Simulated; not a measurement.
## Single-point calculation, with input and output: CH$_{4}$AlClO

- system: CH$_{4}$AlClO
- method: RKS B3LYP-D4/def2-TZVPP

The geometry comes from this level: PBE0-D4/def2-TZVP.

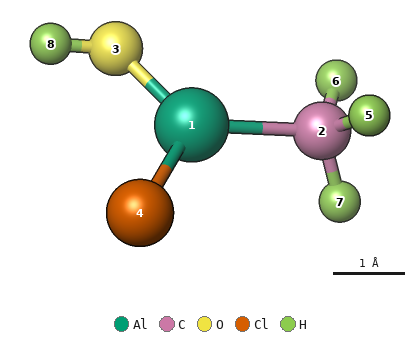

*The structure (ball-and-stick view, seen at a tilt; atoms are numbered from 1 in the order of the input). Sticks mark near contacts.*

Bond lengths as drawn: Al–C 1.93 Å, Al–Cl 2.10 Å, Al–O 1.69 Å, C–H 1.09 Å and H–O 0.96 Å.

### Results in brief

- outcome: converged
- total energy: −22276.2249 eV
- mean-field energy: −22275.9926 eV
- dispersion energy: −0.2323 eV
- SCF solution under orbital rotations: stable
- hardware: 4 threads of Intel Xeon @ 2.50GHz, 180 GiB of memory available, shared host
- wall time: 3.2 s (CPU time 11 s)
- peak memory: 0.49 GiB

### The input
```yaml
crystal:
  periodic: [false, false, false]
  atoms:
    - {symbol: Al, position_ang: [-0.447130, -0.554506, 0.153182]}
    - {symbol: C, position_ang: [0.249819, 0.163187, -1.496673]}
    - {symbol: O, position_ang: [-1.606270, 0.291601, 1.043886]}
    - {symbol: Cl, position_ang: [0.209469, -2.409470, 0.899961]}
    - {symbol: H, position_ang: [1.333981, 0.292712, -1.436708]}
    - {symbol: H, position_ang: [-0.200279, 1.129428, -1.732701]}
    - {symbol: H, position_ang: [0.057963, -0.519545, -2.329105]}
    - {symbol: H, position_ang: [-1.975506, -0.033312, 1.863735]}
basis:
  gaussian: {orbitals: def2-TZVPP}
hamiltonian: {xc: {name: B3LYP}, dispersion: d4}
```

Launch command:
```bash
dft run in.yaml --threads 4 --pin off --events-out ev --progress --plain --max-ram 9574MiB
```

### Output
```
Functional definition: B3LYP
  name "B3LYP"
  cite "Stephens, Devlin, Chabalowski & Frisch, J. Phys. Chem. 98, 11623 (1994) doi:10.1021/j100096a001"
  cite "Becke, Phys. Rev. A 38, 3098 (1988) doi:10.1103/PhysRevA.38.3098"
  cite "Lee, Yang & Parr, Phys. Rev. B 37, 785 (1988) doi:10.1103/PhysRevB.37.785"
  cite "Vosko, Wilk & Nusair, Can. J. Phys. 58, 1200 (1980) doi:10.1139/p80-159"
  parameter a0 = 0.2
  parameter ax = 0.72
  parameter ac = 0.81
  exchange = (1 - a0 - ax)*slater_x + ax*b88_x + a0*exact_x
  correlation = (1 - ac)*vwn_rpa_c + ac*lyp_c
1173 factors; their error is unknown
mean field evaluation 1: about -22263.1737 eV, gradient 8.2e1 eV
mean field evaluation 2: about -22237.1538 eV, gradient 1.4e2 eV
mean field evaluation 4: about -22275.8139 eV, gradient 8.2e0 eV
mean field evaluation 8: about -22275.9616 eV, gradient 1.2e-1 eV
mean field evaluation 16: about -22275.9923 eV, gradient 2.8e-5 eV
mean field -22275.99231386 eV, -818.6276183244 hartree, gradient 2.8e-5 eV, S^2 0.000000; 0 other end points of the search recorded, 0 dependent functions left out
reference -22275.99257781 eV, -818.6276280243 hartree; 24, 24 occupied and 178, 178 virtual orbitals, 1173 factors
Total energy: -22276.22486377 eV, -818.6361643761 hartree
```
